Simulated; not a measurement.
# WS2 (2H monolayer): band gap by G0W0 on PBE

Wanted: the fundamental gap of WS2 (2H monolayer) with a many-body correction, and what it costs.

Program: an electronic-structure code. Level of theory: PBE, then G0W0 on it, plane waves, PAW. Results are calculated unless marked as measured.

**What was measured.**

- Gap 2.036 eV: optical gap, bright A exciton emission at K from PL (not the quasiparticle gap); photoluminescence, Voigt fit; 4 K; monolayer (exfoliated n-type monolayer on about 90 nm BN slab, uncoupled from the dots) on thick BN on InGaN quantum dots (“Interfacial bound exciton state in a hybrid structure of monolayer WS2 and InGaN quantum dots”, 2018, arxiv:1805.00795).

- Gap 2.27 eV: quasiparticle gap, capped by bilayer graphene, n=1 energy plus inferred exciton binding energy; reflectance contrast spectroscopy with empirical scaling; 70 K; monolayer (exfoliated monolayer covered with bilayer graphene) on fused silica (“Coulomb engineering of the bandgap and excitons in two-dimensional materials”, 2017, pmc:5418602).

- Gap 2.4 eV: quasiparticle direct gap at K, n=1 exciton energy plus estimated binding energy; reflectance contrast with empirical exciton scaling; 70 K; monolayer (exfoliated uncapped monolayer on fused silica) on fused silica (“Coulomb engineering of the bandgap in 2D semiconductors”, 2017, arxiv:1702.01204).

- Gap 2.14 eV: transport (quasiparticle) gap of monolayer from electron and hole threshold voltage difference; ionic liquid gated FET transport; 240 K; monolayer (exfoliated monolayer on SiO2/Si covered by DEME-TFSI ionic liquid) (“Mono- and Bilayer WS2 Light-Emitting Transistors”, 2014, arxiv:1403.7551).

- Gap 1.95 eV: optical gap, direct excitonic transition at K from PL peak; photoluminescence, 532 nm excitation; 300 K; monolayer (CVD-grown monolayer flakes on SiO2/Si) on SiO2/Si (“Microstructure and Elastic Constants of Transition Metal Dichalcogenide Monolayers from Friction and Shear Force Microscopy”, 2019, arxiv:1908.07843).

This is a selection; 30 further reports are not listed.

## Step 1: The starting structure

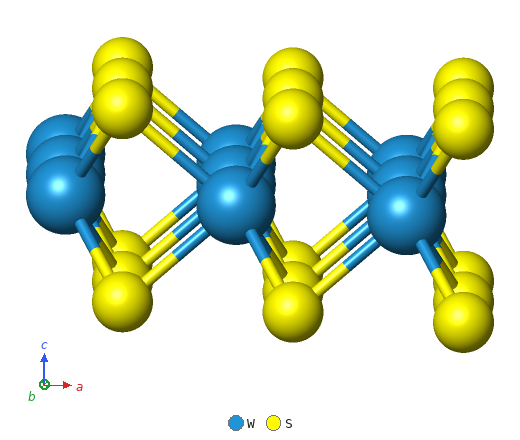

Start, viewed nearly edge on; tungsten blue, sulfur yellow. 3×3×1 cells are drawn.

The cell holds 3 atoms: 1 W and 2 S. Cell: a = 3.185 Å, b = 3.185 Å, c = 33.500 Å, α = 90.0°, β = 90.0°, γ = 120.0°. Vacuum lies along c.

The start is a generated structure, not a measured one. At the settings of the band run the largest force is still 0.10 eV/Å. Spin-orbit coupling is left out unless a step names it. The default PAW set here is soft_2. Its files were made with PBE. The Coulomb interaction is cut off across the vacuum.

## Step 2: Relaxing the structure

Gaps follow bond lengths, so the structure is brought to rest first.

This step: DFT, PBE-D3(BJ), plane waves, PAW.

Input file input.yaml:

```yaml
crystal:
  lattice:
    - [3.185, 0.0, 0.0]
    - [-1.5925, 2.7582909111, 0.0]
    - [0.0, 0.0, 33.5]
  atoms:
    - { symbol: W, position: [0.3333333333, 0.6666666667, 0.5] }
    - { symbol: S, position: [0.6666666667, 0.3333333333, 0.5468656717] }
    - { symbol: S, position: [0.6666666667, 0.3333333333, 0.4531343283] }
  periodic: [true, true, false]
kpoints:
  mp_grid: { grid: [9, 9, 1] }
hamiltonian:
  xc: pbe
  dispersion: d3bj
scf:
  occupations: { method: fermi_dirac, width: 0.02 }
relax:
  f_tol: 0.01
  max_steps: 100
  cell: {}
```

The run is started by

```bash
$ dft run input.yaml --threads 3 --pin off --max-ram 92160MiB --backend cuda --events-out ev --progress --plain --runs-dir out --devices 1 --max-vram 13GiB
```

Numbers of over 12 decimals in the logs are rounded to 6 here.

The program printed:

```text
GPUs: using 1 of 1 available (devices: 1).
Engine: dft, x86_64-unknown-linux-gnu
Pseudopotentials: kind: paw
Pseudopotential: W, paw, valence charge 14, recommended cutoff 420 eV (normal), W.paw
Pseudopotential: S, paw, valence charge 6, recommended cutoff 420 eV (normal), S.paw
Functional definition: PBE
  parameter kappa = 0.804
  parameter beta = 0.066725
  exchange = pbe_x(kappa = kappa, mu = beta*pi^2/3)
  correlation = pbe_c(beta = beta)
device memory: the entry about to start is reckoned to put 1.4 GiB on a device that reports 45.9 GiB free (of which the cap on the GPU budget leaves the run 13.0 GiB)
GPU FFT provider: cuFFT
GPU libraries: cuBLAS 13.8.2, cuFFT 12.4.0, cuSOLVER 12.3.4
Crystal: 3 atoms, lattice volume = 294.303 Å³
Basis set: ecut = 420 eV, 5787 PW (Γ), exchange–correlation on 48×48×450 points (8 copies of the dense FFT grid, shifted against one another)
Bands: 17, of which v1, the nominal top of the filled ones, is band 13 counted from 1 (12 counted from 0)
Symmetry: 12 space group operations
Space group: P-6m2 (ITA 187), of the structure as read, at distance tolerance 6.7e-5 Å
k-points: 12 of 81 (time reversal used)
Non-local potential: W, projectors of the file, l = 0: 3, l = 1: 2, l = 2: 2, l = 3: 1
Non-local potential: S, projectors of the file, l = 0: 2, l = 1: 2, l = 2: 2
PAW form: soft (Blöchl's): semilocal exchange-correlation on the pseudo side does not see the compensation charge
PAW one-centre angular grid: W, 590 points (default); XC on 64 Gauss nodes
PAW one-centre angular grid: S, 110 points (default); XC on 64 Gauss nodes
Initial density: superposition of atomic densities (neutral atoms: chi_scale 0, normalization atom), corrected by the library's trained network
Initial wavefunctions: pseudopotential atomic-orbital guess
GPU buffer pool allocated for 129600 grid points (all kernels)
GPU transforms: local potential and band sums: pruned to the plane-wave sphere, on 24×24×225
Functional: x = pbe(κ = 0.804, μ = 0.219515), c = pbe(β = 0.066725)
SCF iter   1: F=—  HF=-12192.344384 eV  |F-HF|=—  |Δ(HF+E_count)|=         —  Δρ=2.44e-3  dr2=2.17e-2  ethr=1.77e-3  ⟨swp⟩=16.1  Hψ=2060  notcnv=0
preconditioner: auto → Resta (q_TF=auto, 1.821 Å⁻¹)  ε∞=2.1  [insulator: Δε(μ)=1.807 eV  Ē_g=8.667 eV  σ=0.020 eV  W_gap=1.00  n_scr=18 (ndim 8)  ℏωp=9.2 eV  f_vac=0.787  D(μ)=0.00/eV (n_scr^D=0)  ε∞_Penn≈2.1  vacuum switching on, ρ_ref=5.4e-3 e/Å³]
SCF iter   2: F=—  HF=-12192.350633 eV  |F-HF|=—  |Δ(HF+E_count)|=   6.25e-3  Δρ=1.66e-3  dr2=1.48e-2  ethr=8.33e-5  ⟨swp⟩=4.8  Hψ=681  notcnv=0
SCF iter   3: F=—  HF=-12192.349477 eV  |F-HF|=—  |Δ(HF+E_count)|=   1.16e-3  Δρ=9.29e-4  dr2=1.02e-3  ethr=5.70e-5  ⟨swp⟩=3.3  Hψ=379  notcnv=0
SCF iter   4: F=—  HF=-12192.351628 eV  |F-HF|=—  |Δ(HF+E_count)|=   2.15e-3  Δρ=1.50e-4  dr2=5.51e-5  ethr=3.92e-6  ⟨swp⟩=3.9  Hψ=561  notcnv=0
SCF iter   5: F=—  HF=-12192.351784 eV  |F-HF|=—  |Δ(HF+E_count)|=   1.56e-4  Δρ=2.84e-5  dr2=2.89e-6  ethr=2.12e-7  ⟨swp⟩=3.8  Hψ=491  notcnv=0
SCF iter   6: F=—  HF=-12192.351784 eV  |F-HF|=—  |Δ(HF+E_count)|=   4.15e-7  Δρ=8.86e-6  dr2=3.55e-7  ethr=1.11e-8  ⟨swp⟩=3.1  Hψ=368  notcnv=0
SCF iter   7: F=-12192.351784 eV  HF=-12192.351784 eV  |F-HF|=4.15e-9  |Δ(HF+E_count)|=   2.47e-7  Δρ=1.17e-6  dr2=4.26e-9  ethr=3.85e-10  ⟨swp⟩=8.2  Hψ=1127  notcnv=0
SCF 1 converged in 7 iterations: F = -12192.351784 eV  dr2 = 4.26e-9
  greatest PAW one-centre occupation: 1.000 electrons in one spin orbital (limit 2), on the W atom at site 0 (counted from 0), in its partial waves of l = 0
relax step   1: F+E_penalty+E_count = -12192.35178434 eV  Δ(F+E_penalty+E_count) = +0.000e0 eV  max|allowed force component| = 5.871e-2 eV/Å  Δτ_max = 0.0000 Å  P = -1.551 N/m  Ω = 294.303 Å³  fix = [c, alpha, beta]  reactions: c -0.000 N/m  (7 SCF iters, dr2 threshold 1.00e-7 eV, accepted)
[...]
relax step   2: F+E_penalty+E_count = -12192.35718131 eV  Δ(F+E_penalty+E_count) = -5.397e-3 eV  max|allowed force component| = 8.475e-2 eV/Å  Δτ_max = 0.0139 Å  P = +0.405 N/m  Ω = 287.760 Å³  energy of the carried Pulay correction = +2.083e-4 eV  fix = [c, alpha, beta]  reactions: c +0.000 N/m  (6 SCF iters, dr2 threshold 3.00e-7 eV, accepted)
[...]
relax step   3: F+E_penalty+E_count = -12192.35839306 eV  Δ(F+E_penalty+E_count) = -1.212e-3 eV  max|allowed force component| = 4.041e-2 eV/Å  Δτ_max = 0.0099 Å  P = +0.081 N/m  Ω = 289.600 Å³  energy of the carried Pulay correction = +1.493e-4 eV  fix = [c, alpha, beta]  reactions: c +0.000 N/m  (5 SCF iters, dr2 threshold 3.00e-7 eV, accepted)
[...]
relax step   4: F+E_penalty+E_count = -12192.35847566 eV  Δ(F+E_penalty+E_count) = -8.260e-5 eV  max|allowed force component| = 4.462e-4 eV/Å  Δτ_max = 0.0021 Å  P = -0.002 N/m  Ω = 289.590 Å³  energy of the carried Pulay correction = +1.496e-4 eV  fix = [c, alpha, beta]  reactions: c -0.000 N/m  (5 SCF iters, dr2 threshold 1.02e-7 eV, accepted)
[...]
relax step   5: F+E_penalty+E_count = -12192.35833264 eV  Δ(F+E_penalty+E_count) = +1.430e-4 eV  max|allowed force component| = 3.529e-4 eV/Å  Δτ_max = 0.0000 Å  P = -0.002 N/m  Ω = 289.590 Å³  fix = [c, alpha, beta]  reactions: c -0.000 N/m  stress off target by 1.78e-3 N/m on what of the cell is left free  SCF on the basis re-selected at this cell (its energy is not comparable with the rows above)  (8 SCF iters)
basis re-selected at this cell: Δ(F+E_penalty+E_count) = +1.430e-4 eV, ΔP = -0.000 N/m vs the last step (what re-selecting the basis moved, of the pressure what is left beyond the Pulay correction that the steps carried, after the strain that the cell walked since its last selection, with what the two solves' SCF thresholds leave and, on support functions, any second-order correction that the steps lacked; it is no m [...]
SCF converged after 8 iterations
Free energy (F): -12192.358333 eV
Harris-Foulkes:  -12192.358333 eV  (|F-HF|=1.09e-11)
Internal energy: -12192.358333 eV  (E = F + TS)
E sigma→0 (E₀):  -12192.358333 eV
Fermi energy:    -4.726368 eV
--- Per-component energies (eV) ---
  E_band       = -622.084384
  E_kinetic    = 666.302076
  E_local      = -50660.704389  (includes V_loc(G=0)·N_el)
  E_nonlocal   = 57.290558
  E_hartree    = 24932.539414
  E_xc         = -462.121025
  E_vxc        = -414.959512  (∫ρ·V_xc dr)
  E_paw        = -9763.127953  (= ΣΔE_a)
  E_vpaw       = -135.091819  (= ΣTr[D̂ρ^β])
  E_aug_tail   = -0.000062  (compensation charges beyond the density's cutoff)
  E_ewald      = 23038.392666
  E_disp       = -0.929617  (pairwise vdW)
  E_smearing   = -0.000000  (= −TS)
  E_closure    = 0.000000  (closes the sum)
  Σ components = -12192.358333   (vs F -12192.358333, Δ=0.00e0)
--- Forces (eV/Å), atoms counted from 1 ---
  atom   1  W      0.00000000     0.00000000     0.00000000
  atom   2  S      0.00000000     0.00000000    -0.00035289
  atom   3  S     -0.00000000     0.00000000     0.00035289
  max |Σ_I F_I| component: 2.78e-17 eV/Å
--- 2D stress c σ (N/m, compression-positive) ---
       -0.001779      -0.000000       0.000000
       -0.000000      -0.001779       0.000000
        0.000000       0.000000      -0.000000
  P = ½ c Tr σ = -0.0018 N/m
--- Band table (eV; the first three rows and the last of 12) ---
  k-point 0: bands = [... 9 lower, -7.8801, -7.2532, -7.2532, -5.8193, -2.7469, -2.7469, -2.6150, -2.6150]
  k-point 1: bands = [... 9 lower, -8.2988, -7.5649, -7.0595, -5.9191, -3.0757, -2.8813, -2.7888, -2.3831]
  k-point 2: bands = [... 9 lower, -8.1893, -7.7854, -7.2768, -6.4202, -3.4334, -3.0680, -2.6324, -1.6896]
  k-point 11: bands = [... 9 lower, -9.5818, -8.9744, -8.1157, -5.6864, -3.7663, -2.3940, -1.6157, -0.0478]
--- Relaxed structure (4 steps of the walk, 4 accepted, 1 SCFs on fresh bases) ---
  F+E_penalty+E_count = -12192.35833264 eV   max|allowed force component| = 3.529e-4 eV/Å   (the final SCF, on the basis selected at the relaxed cell)
  cell:  # Å, volume = 289.5901 Å³
    - [3.159397, -1.4212730185532468e-18, 0]
    - [-1.579698, 2.736118, 0]
    - [0, 0, 33.5]
  atoms:
    - { symbol: W, position: [0.333333, 0.666667, 0.5] }
    - { symbol: S, position: [0.666667, 0.333333, 0.547048] }
    - { symbol: S, position: [0.666667, 0.333333, 0.452952] }
```

The job ended after 8.3 s (1 × NVIDIA H100 80GB HBM3 (shared by 6 runs) with 3 threads of AMD EPYC 7R13 (Zen 3), shared host; peak memory 0.98 GiB).

Relaxation path:

```
step  energy less that of the first step (eV)  largest force component (eV/Å)  volume (Å³)
   1                                   0.0000                          0.0587       294.30
   2                                  -0.0054                          0.0848       287.76
   3                                  -0.0066                          0.0404       289.60
   4                                  -0.0067                          0.0004       289.59
  5*                                  -0.0065                          0.0004       289.59
```

Relaxation steps marked * repeat the geometry before them on a plane-wave basis chosen anew for their cell, so energy and pressure can jump there.

The run keeps the 12 symmetry operations that it works with, so distortions that break them were not tested.

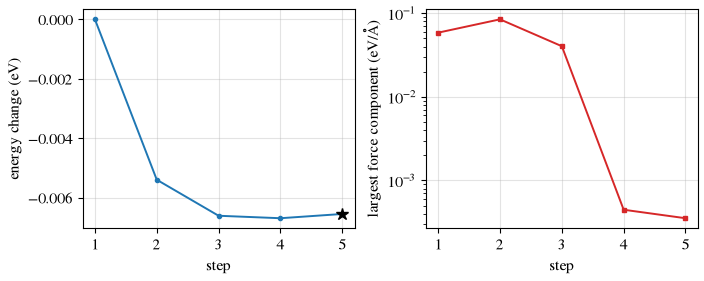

Energy and largest force along the relaxation. Stars mark steps on a basis chosen anew.

```
cell as run  before  after  change
      a (Å)   3.185  3.159  -0.8 %
      b (Å)   3.185  3.159  -0.8 %
```

Final coordinates:

```
W S
1.0
     3.15940    0.00000    0.00000
    -1.57970    2.73612    0.00000
     0.00000    0.00000   33.50000
W S
1 2
Direct
  0.33333 0.66667 0.50000
  0.66667 0.33333 0.54705
  0.66667 0.33333 0.45295
```

## Step 3: The PBE band structure

Levels along a band path, at the cheap level, show where the edges lie and whether the meshes to come will hold them.

This step: DFT, PBE, plane waves, PAW.

The cell differs from the one that the last finished run ended in (c 33.500 → 29.500 Å).

Input file input.yaml:

```yaml
crystal:
  lattice:
    - [3.1593966215, 0.0, 0.0]
    - [-1.5796983107, 2.7361177348, 0.0]
    - [0.0, 0.0, 29.5]
  atoms:
    - { symbol: W, position: [0.3333333333, 0.6666666667, 0.5] }
    - { symbol: S, position: [0.6666666667, 0.3333333333, 0.5534272555] }
    - { symbol: S, position: [0.6666666667, 0.3333333333, 0.4465727445] }
  periodic: [true, true, false]
kpoints:
  mp_grid: { grid: [9, 9, 1] }
  band_path:
    path:
      - [0, 0, 0]
      - [0.5, 0, 0]
      - [0.3333333333333, 0.3333333333333, 0]
      - [0, 0, 0]
    npoints: 10
hamiltonian:
  xc: pbe
scf:
  occupations: { method: fermi_dirac, width: 0.02 }
  n_extra_bands: 5
output:
  eigenvalues: true
  forces: true
  stress: true
  write_density: true
  write_potential: true
  elf: true
  volumetric_format: npy
```

The program printed:

```text
[...]
GPUs: using 1 of 1 available (devices: 1).
[...]
GPU FFT provider: cuFFT
GPU libraries: cuBLAS 13.8.2, cuFFT 12.4.0, cuSOLVER 12.3.4
Crystal: 3 atoms, lattice volume = 255.012 Å³
Basis set: ecut = 420 eV, 4935 PW (Γ), exchange–correlation on 48×48×400 points (8 copies of the dense FFT grid, shifted against one another)
Bands: 18, of which v1, the nominal top of the filled ones, is band 13 counted from 1 (12 counted from 0)
Symmetry: 12 space group operations
[...]
k-points: 12 of 81 (time reversal used)
[...]
GPU buffer pool allocated for 115200 grid points (all kernels)
[...]
SCF iter   1: F=—  HF=-12191.421787 eV  |F-HF|=—  |Δ(HF+E_count)|=         —  Δρ=2.70e-3  dr2=2.44e-2  ethr=1.77e-3  ⟨swp⟩=16.7  Hψ=2309  notcnv=0
[...]
SCF iter   7: F=-12191.428713 eV  HF=-12191.428713 eV  |F-HF|=4.21e-8  |Δ(HF+E_count)|=   5.50e-8  Δρ=3.01e-6  dr2=2.39e-8  ethr=3.85e-10  ⟨swp⟩=27.3  Hψ=2728  notcnv=0
SCF 1 converged in 7 iterations: F = -12191.428713 eV  dr2 = 2.39e-8
[...]
NSCF: frozen V_eff on 31 k-points, pencils in batches of 32, up to order 80
WARN: The input density's exchange-correlation potential varies sharply where the density is thin. Do not read a vacuum level from v_tot or v_xc, or from such a field of the output density. On a cell that repeats whose density bears no net charge and no dipole along the vacuum's axis use v_es (v_loc + v_h of the components); under efield.dipole_correction with no amplitude use v_es + v_field, which holds any external [...]
SCF converged after 7 iterations
Free energy (F): -12191.428713 eV
[...]
Internal energy: -12191.428713 eV  (E = F + TS)
E sigma→0 (E₀):  -12191.428713 eV
Fermi energy:    -4.726160 eV
[...]
--- Forces (eV/Å), atoms counted from 1 ---
  atom   1  W      0.00000000     0.00000000     0.00000000
  atom   2  S      0.00000000     0.00000000     0.10033195
  atom   3  S      0.00000000     0.00000000    -0.10033195
  max |Σ_I F_I| component: 3.24e-17 eV/Å
--- 2D stress c σ (N/m, compression-positive) ---
        1.816386       0.000000       0.000000
        0.000000       1.816386       0.000000
        0.000000       0.000000       0.000000
  P = ½ c Tr σ = 1.8164 N/m
--- Band table (eV; the first three rows and the last of 12) ---
  k-point 0: bands = [... 9 lower, -7.8799, -7.2530, -7.2530, -5.8192, -2.7467, -2.7467, -2.6149, -2.6149, ... 1 higher]
  k-point 1: bands = [... 9 lower, -8.2986, -7.5647, -7.0594, -5.9189, -3.0755, -2.8812, -2.7886, -2.3829, ... 1 higher]
  k-point 2: bands = [... 9 lower, -8.1892, -7.7852, -7.2767, -6.4201, -3.4332, -3.0678, -2.6323, -1.6895, ... 1 higher]
  k-point 11: bands = [... 9 lower, -9.5817, -8.9742, -8.1155, -5.6862, -3.7661, -2.3938, -1.6155, -0.0476, ... 1 higher]
```

The job ended after 4.6 s (1 × NVIDIA H100 80GB HBM3 (shared by 6 runs) with 3 threads; peak memory 0.98 GiB; 4 s of CPU time).

This step gave:

```
filled bands                    : 13
gap                             : 1.920 eV
valence top at                  : K
conduction bottom at            : K
least direct gap                : 1.920 eV
cell height                     : 29.5 Å
thickness between outer atoms   : 3.152 Å
ionisation potential (top face) : 5.686 eV
electron affinity (top face)    : 3.766 eV
```

The gap is direct, at (0.333, 0.333, 0.000).

The electronic bands at the labelled points (eV, zero at the top of the highest nominally filled band):

```
point  band 10  band 11  band 12  band 13  band 14  band 15  band 16  band 17
    Γ    -2.19    -1.57    -1.57    -0.13     2.94     2.94     3.07     3.07
    M    -3.40    -2.19    -1.21    -0.95     2.95     3.37     4.05     4.75
    K    -3.90    -3.29    -2.43     0.00     1.92     3.29     4.07     5.64
    Γ    -2.19    -1.57    -1.57    -0.13     2.94     2.94     3.07     3.07
```

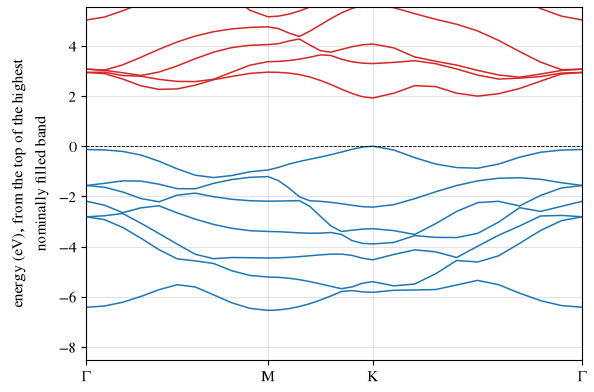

Electronic bands along the path; lines of filled and empty bands in two colours.

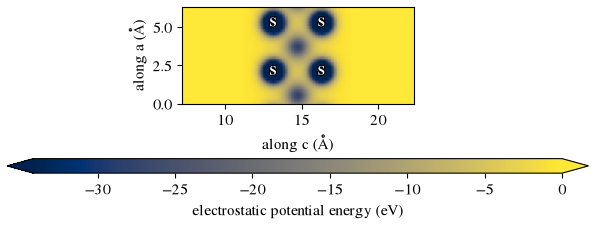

Electrostatic potential energy in the ca plane at fractional y = 0.333, with atoms of S within 0.2 Å of it. With pseudopotentials it is smooth inside the atoms' cores, unlike the true potential. The far vacuum is left out of the map.

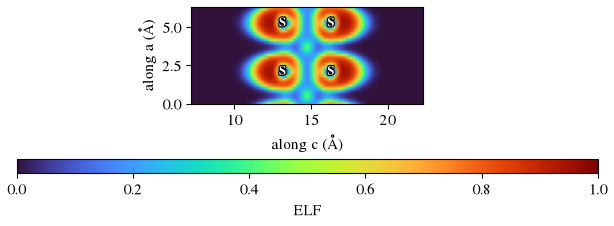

ELF in the ca plane at fractional y = 0.333, with atoms of S within 0.2 Å of it. It is the smooth field of the valence electrons, not physical close to the nuclei. The far vacuum is left out of the map.

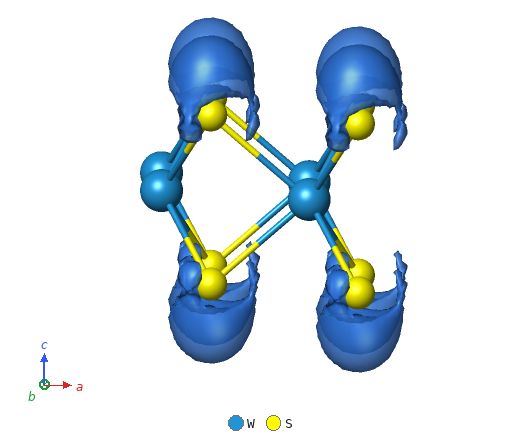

Surface of ELF = 0.85. 2×2×1 cells are drawn.

(Part 1 of 2 ends here.)

[Paths, hosts, dates, memory and timing lines, banners, echoed tables and standing remarks are left out of the program output.]

[Logs are printed without paths, hosts, clocks, repeated set-up lines and the standing remarks that a program may print on its own settings, such as how far it seeks lower states.]

[Runs of the session that timed out or met a known fault of the program may be left out.]

[Cells called generated may have been cut or substituted from an entry of the Crystallography Open Database or the Materials Project.]

[Hosts, paths, dates, database ids (printed as entryN), source tags and the programs' standing remarks are cut or masked in the printed files.]
